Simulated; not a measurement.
Geometry relaxation of SnSi₂ (part 1 of 2)

System: SnSi₂ (3 atoms in the cell).
Method: DFT PBEsol, scalar-relativistic, plane waves, PAW, no spin polarisation.

The structure was made by swapping elements on the sites of another compound; it need not be a known phase. It belongs to a series of runs on one base structure; here: Ni -> Sn on all its sites, cell and atoms relaxed.

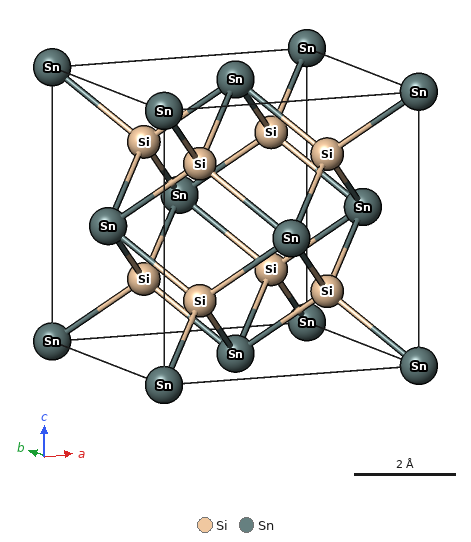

The input geometry (ball-and-stick view of the cell 4 times as large as that of the calculation, set on its symmetry axes, seen slightly off an axis). An atom can appear more than once, as a periodic image. Near neighbours in the periodic cell (some may lie outside the picture): Si has 4 Sn at 2.40 Å; Sn has 8 Si at 2.40 Å.

### Input
```yaml
crystal:
  lattice:
    - [0.0, 2.7722615818, 2.7722615818]
    - [2.7722615818, 0.0, 2.7722615818]
    - [2.7722615818, 2.7722615818, 0.0]
  atoms:
    - { symbol: Si, position: [0.25, 0.25, 0.25] }
    - { symbol: Si, position: [0.75, 0.75, 0.75] }
    - { symbol: Sn, position: [0.0, 0.0, 0.0] }
basis:
  ecutwfc: 420
kpoints:
  mp_grid: { grid: [6, 6, 6] }
hamiltonian:
  xc: pbesol
scf:
  occupations: { method: gaussian, width: 0.1 }
output:
  forces: true
  stress: true
  eigenvalues: true
relax:
  adjacent_minimum: "off"
  f_tol: 0.05
  max_steps: 60
  cell: { stress_tol: 0.5 }
```

Launch command:
```bash
dft run input.yaml --threads 1 --pin off --max-ram 2560MiB --backend cpu --events-out ev --progress --plain --runs-dir out
```

### The program's output
```
Engine: dft, aarch64-unknown-linux-gnu
Pseudopotentials: kind: paw
Pseudopotential: Si, paw, valence charge 4, recommended cutoff 420 eV (normal), Si.paw
Pseudopotential: Sn, paw, valence charge 14, recommended cutoff 420 eV (normal), Sn.paw
Functional definition: PBEsol
  exchange = pbesol_x
  correlation = pbesol_c
Crystal: 3 atoms, lattice volume = 42.612 Å³
Basis set: ecut = 420 eV, 869 PW (Γ), exchange–correlation on 54×54×54 points (8 copies of the dense FFT grid, shifted against one another)
Bands: 15, of which v1, the nominal top of the filled ones, is band 11 counted from 1 (10 counted from 0)
Symmetry: 48 space group operations
Space group: Fm-3m (ITA 225), of the structure as read, at distance tolerance 3.5e-5 Å
k-points: 16 of 216
Non-local potential: Si, projectors of the file, l = 0: 2, l = 1: 2, l = 2: 2
Non-local potential: Sn, projectors of the file, l = 0: 2, l = 1: 2, l = 2: 2, l = 3: 2
PAW form: soft (Blöchl's): semilocal exchange-correlation on the pseudo side does not see the compensation charge
PAW frozen core: Si, regenerated for the run's functional, and the local potential with it (the file was generated under x = pbe(κ = 0.804, μ = 0.2195149727645171), c = pbe(β = 0.06672455060314922))
PAW frozen core: Sn, regenerated for the run's functional, and the local potential with it (the file was generated under x = pbe(κ = 0.804, μ = 0.2195149727645171), c = pbe(β = 0.06672455060314922))
PAW one-centre angular grid: Si, 110 points (default); XC on 64 Gauss nodes
PAW one-centre angular grid: Sn, 590 points (default); XC on 64 Gauss nodes
Initial density: superposition of atomic densities (neutral atoms: chi_scale 0, normalization atom), corrected by the library's trained network
Initial wavefunctions: pseudopotential atomic-orbital guess
Functional: x = pbesol(κ = 0.804, μ = 0.12345679012345678), c = pbesol(β = 0.046)
SCF iter   1: F=—  HF=-7186.543677 eV  |F-HF|=—  |Δ(HF+E_count)|=         —  Δρ=4.13e-3  dr2=8.16e-3  ethr=1.77e-3  ⟨swp⟩=6.0  Hψ=1432  notcnv=0
preconditioner: auto → none  [insulator: Δε(μ)=0.114 eV  Ē_g=16.933 eV  σ=0.100 eV  W_gap=0.54  n_scr=14 (ndim 8)  ℏωp=26.7 eV  f_vac=0.000  D(μ)=2.55/eV (n_scr^D=26)  ε∞_Penn≈3.5]
SCF iter   2: F=—  HF=-7186.540859 eV  |F-HF|=—  |Δ(HF+E_count)|=   2.82e-3  Δρ=1.27e-3  dr2=5.37e-4  ethr=3.71e-5  ⟨swp⟩=2.4  Hψ=482  notcnv=0
SCF iter   3: F=—  HF=-7186.540805 eV  |F-HF|=—  |Δ(HF+E_count)|=   5.41e-5  Δρ=2.39e-4  dr2=7.58e-6  ethr=2.44e-6  ⟨swp⟩=2.6  Hψ=401  notcnv=0
SCF iter   4: F=—  HF=-7186.540832 eV  |F-HF|=—  |Δ(HF+E_count)|=   2.76e-5  Δρ=7.83e-5  dr2=2.52e-6  ethr=3.44e-8  ⟨swp⟩=2.1  Hψ=417  notcnv=0
iter 5 did not close the SCF: its close was put off for the readings that it lacked (scf_convergence_deferred on its scf_iter line)
SCF iter   5: F=-7186.540831 eV  HF=-7186.540831 eV  |F-HF|=1.06e-8  |Δ(HF+E_count)|=   1.36e-6  Δρ=8.45e-6  dr2=1.81e-8  ethr=1.15e-8  ⟨swp⟩=2.0  Hψ=418  notcnv=0
SCF iter   6: F=-7186.540831 eV  HF=-7186.540831 eV  |F-HF|=5.98e-10  |Δ(HF+E_count)|=   6.11e-9  Δρ=2.68e-6  dr2=1.64e-9  ethr=8.21e-11  ⟨swp⟩=2.9  Hψ=857  notcnv=0
SCF 1 converged in 6 iterations: F = -7186.540831 eV  dr2 = 1.64e-9
  greatest PAW one-centre occupation: 0.992 electrons in one spin orbital (limit 2), on the Sn atom at site 2 (counted from 0), in its partial waves of l = 2
relax step   1: F+E_penalty+E_count = -7186.54083089 eV  Δ(F+E_penalty+E_count) = +0.000e0 eV  max|allowed force component| = 3.855e-17 eV/Å  Δτ_max = 0.0000 Å  P = +77.758 GPa  Ω = 42.612 Å³  (6 SCF iters, dr2 threshold 1.00e-7 eV, accepted)
Crystal: 3 atoms, lattice volume = 49.153 Å³
Basis set: ecut = 420 eV, 941 PW (Γ), exchange–correlation on 54×54×54 points (8 copies of the dense FFT grid, shifted against one another)
Initial density: handed on by an earlier stage of this run
Initial wavefunctions: those handed on with the density
iter 1 solved again at ethr=1.17e-4 eV; its pass at ethr=3.10e-3 eV (dr2=2.56e-2 eV) is discarded
SCF iter   1: F=—  HF=-7188.867066 eV  |F-HF|=—  |Δ(HF+E_count)|=         —  Δρ=6.86e-3  dr2=2.61e-2  ethr=1.17e-4  ⟨swp⟩=1.0  Hψ=1836  notcnv=0
preconditioner: auto → Kerker (q_TF=auto, 2.386 Å⁻¹)  [metal: Δε(μ)=0.091 eV  Ē_g=16.323 eV  σ=0.100 eV  W_gap=0.45  n_scr=14 (ndim 8)  ℏωp=24.8 eV  f_vac=0.000  D(μ)=1.78/eV (n_scr^D=14)]
SCF iter   2: F=—  HF=-7188.859901 eV  |F-HF|=—  |Δ(HF+E_count)|=   7.17e-3  Δρ=4.33e-3  dr2=1.02e-2  ethr=1.17e-4  ⟨swp⟩=1.0  Hψ=240  notcnv=0
SCF iter   3: F=—  HF=-7188.856321 eV  |F-HF|=—  |Δ(HF+E_count)|=   3.58e-3  Δρ=5.09e-4  dr2=1.79e-4  ethr=4.63e-5  ⟨swp⟩=2.1  Hψ=340  notcnv=0
SCF iter   4: F=—  HF=-7188.856289 eV  |F-HF|=—  |Δ(HF+E_count)|=   3.17e-5  Δρ=1.90e-4  dr2=3.55e-5  ethr=8.15e-7  ⟨swp⟩=2.2  Hψ=371  notcnv=0
SCF iter   5: F=—  HF=-7188.856289 eV  |F-HF|=—  |Δ(HF+E_count)|=   1.03e-7  Δρ=5.62e-5  dr2=2.72e-6  ethr=1.61e-7  ⟨swp⟩=2.1  Hψ=325  notcnv=0
SCF iter   6: F=-7188.856289 eV  HF=-7188.856289 eV  |F-HF|=5.33e-8  |Δ(HF+E_count)|=   8.31e-9  Δρ=1.06e-5  dr2=7.60e-8  ethr=1.36e-9  ⟨swp⟩=6.3  Hψ=1165  notcnv=0
SCF 2 converged in 6 iterations: F = -7188.856289 eV  dr2 = 7.60e-8
  greatest PAW one-centre occupation: 0.991 electrons in one spin orbital (limit 2), on the Sn atom at site 2 (counted from 0), in its partial waves of l = 2
relax step   2: F+E_penalty+E_count = -7188.85628925 eV  Δ(F+E_penalty+E_count) = -2.315e0 eV  max|allowed force component| = 9.252e-17 eV/Å  Δτ_max = 0.0000 Å  P = +39.733 GPa  Ω = 49.153 Å³  energy of the carried Pulay correction = -4.447e-3 eV  (6 SCF iters, dr2 threshold 3.00e-7 eV, accepted)
Crystal: 3 atoms, lattice volume = 56.453 Å³
Basis set: ecut = 420 eV, 1067 PW (Γ), exchange–correlation on 54×54×54 points (8 copies of the dense FFT grid, shifted against one another)
iter 1 solved again at ethr=7.55e-5 eV; its pass at ethr=3.10e-3 eV (dr2=1.66e-2 eV) is discarded
SCF iter   1: F=—  HF=-7190.092109 eV  |F-HF|=—  |Δ(HF+E_count)|=         —  Δρ=5.29e-3  dr2=1.78e-2  ethr=7.55e-5  ⟨swp⟩=1.6  Hψ=1836  notcnv=0
preconditioner: auto → Kerker (q_TF=auto, 2.332 Å⁻¹)  [metal: Δε(μ)=0.082 eV  Ē_g=15.645 eV  σ=0.100 eV  W_gap=0.39  n_scr=14 (ndim 8)  ℏωp=23.2 eV  f_vac=0.000  D(μ)=2.27/eV (n_scr^D=14)]
SCF iter   2: F=—  HF=-7190.087883 eV  |F-HF|=—  |Δ(HF+E_count)|=   4.23e-3  Δρ=3.34e-3  dr2=7.24e-3  ethr=7.55e-5  ⟨swp⟩=1.0  Hψ=240  notcnv=0
SCF iter   3: F=—  HF=-7190.085733 eV  |F-HF|=—  |Δ(HF+E_count)|=   2.15e-3  Δρ=5.03e-4  dr2=2.76e-4  ethr=3.29e-5  ⟨swp⟩=2.3  Hψ=330  notcnv=0
SCF iter   4: F=—  HF=-7190.085728 eV  |F-HF|=—  |Δ(HF+E_count)|=   4.84e-6  Δρ=2.05e-4  dr2=5.43e-5  ethr=1.25e-6  ⟨swp⟩=2.4  Hψ=424  notcnv=0
SCF iter   5: F=—  HF=-7190.085730 eV  |F-HF|=—  |Δ(HF+E_count)|=   1.83e-6  Δρ=5.87e-5  dr2=3.09e-6  ethr=2.47e-7  ⟨swp⟩=2.8  Hψ=426  notcnv=0
SCF iter   6: F=-7190.085730 eV  HF=-7190.085730 eV  |F-HF|=1.84e-8  |Δ(HF+E_count)|=   4.58e-7  Δρ=1.19e-5  dr2=8.74e-8  ethr=1.36e-9  ⟨swp⟩=3.4  Hψ=1121  notcnv=0
SCF 3 converged in 6 iterations: F = -7190.085730 eV  dr2 = 8.74e-8
relax step   3: F+E_penalty+E_count = -7190.08573025 eV  Δ(F+E_penalty+E_count) = -1.229e0 eV  max|allowed force component| = 9.714e-17 eV/Å  Δτ_max = 0.0000 Å  P = +16.512 GPa  Ω = 56.453 Å³  energy of the carried Pulay correction = -8.723e-3 eV  (6 SCF iters, dr2 threshold 3.00e-7 eV, accepted)
Crystal: 3 atoms, lattice volume = 63.095 Å³
Basis set: ecut = 420 eV, 1243 PW (Γ), exchange–correlation on 54×54×54 points (8 copies of the dense FFT grid, shifted against one another)
iter 1 solved again at ethr=6.60e-5 eV; its pass at ethr=3.10e-3 eV (dr2=1.45e-2 eV) is discarded
SCF iter   1: F=—  HF=-7190.510473 eV  |F-HF|=—  |Δ(HF+E_count)|=         —  Δρ=4.62e-3  dr2=1.52e-2  ethr=6.60e-5  ⟨swp⟩=1.7  Hψ=1746  notcnv=0
preconditioner: auto → Kerker (q_TF=auto, 2.289 Å⁻¹)  [metal: Δε(μ)=0.031 eV  Ē_g=15.190 eV  σ=0.100 eV  W_gap=0.17  n_scr=14 (ndim 8)  ℏωp=21.9 eV  f_vac=0.002  D(μ)=2.70/eV (n_scr^D=14)]
SCF iter   2: F=—  HF=-7190.507731 eV  |F-HF|=—  |Δ(HF+E_count)|=   2.74e-3  Δρ=2.90e-3  dr2=6.38e-3  ethr=6.60e-5  ⟨swp⟩=1.0  Hψ=240  notcnv=0
SCF iter   3: F=—  HF=-7190.506405 eV  |F-HF|=—  |Δ(HF+E_count)|=   1.33e-3  Δρ=5.48e-4  dr2=3.86e-4  ethr=2.90e-5  ⟨swp⟩=2.4  Hψ=328  notcnv=0
SCF iter   4: F=—  HF=-7190.506435 eV  |F-HF|=—  |Δ(HF+E_count)|=   3.04e-5  Δρ=2.29e-4  dr2=6.99e-5  ethr=1.75e-6  ⟨swp⟩=2.2  Hψ=422  notcnv=0
SCF iter   5: F=—  HF=-7190.506427 eV  |F-HF|=—  |Δ(HF+E_count)|=   7.94e-6  Δρ=6.96e-5  dr2=5.04e-6  ethr=3.18e-7  ⟨swp⟩=3.0  Hψ=442  notcnv=0
SCF iter   6: F=-7190.506429 eV  HF=-7190.506429 eV  |F-HF|=9.95e-8  |Δ(HF+E_count)|=   2.09e-6  Δρ=1.83e-5  dr2=1.96e-7  ethr=1.36e-9  ⟨swp⟩=3.9  Hψ=1180  notcnv=0
SCF 4 converged in 6 iterations: F = -7190.506429 eV  dr2 = 1.96e-7
relax step   4: F+E_penalty+E_count = -7190.50642915 eV  Δ(F+E_penalty+E_count) = -4.207e-1 eV  max|allowed force component| = 1.912e-16 eV/Å  Δτ_max = 0.0000 Å  P = +4.950 GPa  Ω = 63.095 Å³  energy of the carried Pulay correction = -1.211e-2 eV  (6 SCF iters, dr2 threshold 3.00e-7 eV, accepted)
Crystal: 3 atoms, lattice volume = 67.918 Å³
Basis set: ecut = 420 eV, 1363 PW (Γ), exchange–correlation on 54×54×54 points (8 copies of the dense FFT grid, shifted against one another)
iter 1 solved again at ethr=2.02e-5 eV; its pass at ethr=3.10e-3 eV (dr2=4.44e-3 eV) is discarded
SCF iter   1: F=—  HF=-7190.570987 eV  |F-HF|=—  |Δ(HF+E_count)|=         —  Δρ=2.65e-3  dr2=4.82e-3  ethr=2.02e-5  ⟨swp⟩=2.7  Hψ=1780  notcnv=0
preconditioner: auto → Kerker (q_TF=auto, 2.261 Å⁻¹)  [metal: Δε(μ)=0.079 eV  Ē_g=7.334 eV  σ=0.100 eV  W_gap=0.42  n_scr=14 (ndim 8)  ℏωp=15.6 eV  f_vac=0.002  D(μ)=2.50/eV (n_scr^D=14)]
SCF iter   2: F=—  HF=-7190.570173 eV  |F-HF|=—  |Δ(HF+E_count)|=   8.14e-4  Δρ=1.63e-3  dr2=2.04e-3  ethr=2.02e-5  ⟨swp⟩=1.0  Hψ=240  notcnv=0
SCF iter   3: F=—  HF=-7190.569759 eV  |F-HF|=—  |Δ(HF+E_count)|=   4.14e-4  Δρ=2.92e-4  dr2=1.28e-4  ethr=9.26e-6  ⟨swp⟩=2.2  Hψ=309  notcnv=0
SCF iter   4: F=—  HF=-7190.569779 eV  |F-HF|=—  |Δ(HF+E_count)|=   1.98e-5  Δρ=1.14e-4  dr2=1.63e-5  ethr=5.84e-7  ⟨swp⟩=2.3  Hψ=425  notcnv=0
SCF iter   5: F=—  HF=-7190.569782 eV  |F-HF|=—  |Δ(HF+E_count)|=   3.18e-6  Δρ=3.75e-5  dr2=1.41e-6  ethr=7.43e-8  ⟨swp⟩=2.1  Hψ=421  notcnv=0
SCF iter   6: F=-7190.569783 eV  HF=-7190.569783 eV  |F-HF|=7.10e-8  |Δ(HF+E_count)|=   6.30e-7  Δρ=9.82e-6  dr2=6.08e-8  ethr=1.36e-9  ⟨swp⟩=6.2  Hψ=1144  notcnv=0
SCF 5 converged in 6 iterations: F = -7190.569783 eV  dr2 = 6.08e-8
relax step   5: F+E_penalty+E_count = -7190.56978280 eV  Δ(F+E_penalty+E_count) = -6.335e-2 eV  max|allowed force component| = 2.405e-16 eV/Å  Δτ_max = 0.0000 Å  P = -0.496 GPa  Ω = 67.918 Å³  energy of the carried Pulay correction = -1.432e-2 eV  (6 SCF iters, dr2 threshold 3.00e-7 eV, accepted)
Basis set: ecut = 420 eV, 1363 PW (Γ), exchange–correlation on 64×64×64 points (8 copies of the dense FFT grid, shifted against one another)
Initial wavefunctions: pseudopotential atomic-orbital guess (no wavefunctions were taken with the density)
iter 1 solved again at ethr=1.46e-6 eV; its pass at ethr=3.10e-3 eV (dr2=3.21e-4 eV) is discarded
SCF iter   1: F=—  HF=-7190.618246 eV  |F-HF|=—  |Δ(HF+E_count)|=         —  Δρ=8.39e-4  dr2=1.14e-4  ethr=1.46e-6  ⟨swp⟩=2.5  Hψ=1990  notcnv=0
preconditioner: auto → Kerker (q_TF=auto, 2.261 Å⁻¹)  [metal: Δε(μ)=0.064 eV  Ē_g=7.328 eV  σ=0.100 eV  W_gap=0.35  n_scr=14 (ndim 8)  ℏωp=15.6 eV  f_vac=0.000  D(μ)=2.60/eV (n_scr^D=14)]
SCF iter   2: F=—  HF=-7190.618288 eV  |F-HF|=—  |Δ(HF+E_count)|=   4.28e-5  Δρ=3.90e-4  dr2=2.30e-5  ethr=5.20e-7  ⟨swp⟩=2.1  Hψ=345  notcnv=0
SCF iter   3: F=—  HF=-7190.618323 eV  |F-HF|=—  |Δ(HF+E_count)|=   3.49e-5  Δρ=9.58e-5  dr2=2.22e-6  ethr=1.04e-7  ⟨swp⟩=2.4  Hψ=401  notcnv=0
SCF iter   4: F=—  HF=-7190.618325 eV  |F-HF|=—  |Δ(HF+E_count)|=   1.25e-6  Δρ=8.80e-6  dr2=5.52e-8  ethr=1.01e-8  ⟨swp⟩=2.1  Hψ=337  notcnv=0
SCF iter   5: F=—  HF=-7190.618325 eV  |F-HF|=—  |Δ(HF+E_count)|=   1.19e-8  Δρ=2.13e-6  dr2=6.64e-9  ethr=2.51e-10  ⟨swp⟩=2.4  Hψ=418  notcnv=0
SCF iter   6: F=-7190.618325 eV  HF=-7190.618325 eV  |F-HF|=1.88e-10  |Δ(HF+E_count)|=  1.70e-10  Δρ=6.91e-7  dr2=6.08e-10  ethr=1.36e-11  ⟨swp⟩=4.2  Hψ=784  notcnv=0
SCF 6 converged in 6 iterations: F = -7190.618325 eV  dr2 = 6.08e-10
relax step   6: F+E_penalty+E_count = -7190.61832463 eV  Δ(F+E_penalty+E_count) = -4.854e-2 eV  max|allowed force component| = 1.665e-16 eV/Å  Δτ_max = 0.0000 Å  P = +0.322 GPa  Ω = 67.918 Å³  stress off target by 3.22e-1 GPa  SCF on the basis re-selected at this cell (its energy is not comparable with the rows above)  (6 SCF iters)
```

Run time: the PBEsol cell relaxation behind this (3 atoms in its input) took 6.7 s of wall time on one thread of Arm Neoverse V1, with a peak memory of 0.32 GiB. The host was shared, and the program was a development build.
